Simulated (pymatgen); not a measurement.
# Reading strain from powder lines: KFeCl₄

KFeCl₄, monoclinic, space group P2₁ (No. 4), with a = 7.295 Å, b = 10.397 Å, c = 9.314 Å and β = 93.9°. Kinematic patterns for Cu Kα₁ radiation (1.5406 Å), computed for this cell and for copies with all axes scaled by +1.0 % and +2.0 %.

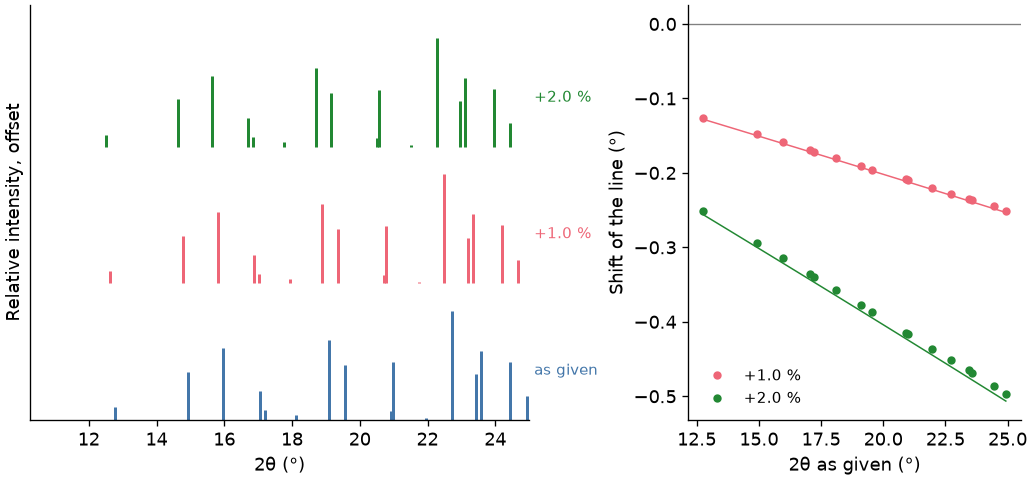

When every axis grows by 2.0 %, (011) at 12.77° moves by −0.25° and (112) at 24.93° by −0.50°. Differentiating Bragg's law gives Δ(2θ) = −2 tan θ · Δd/d (the curves on the right), so the same strain shifts lines at high angles most. That's why lattice constants are best taken from them.

Measured cost of the runs behind these results (pymatgen, X-ray powder pattern, KFeCl4): 3 runs, 1.2 to 1.3 s each, on 1 thread of Arm Neoverse V2, shared host.
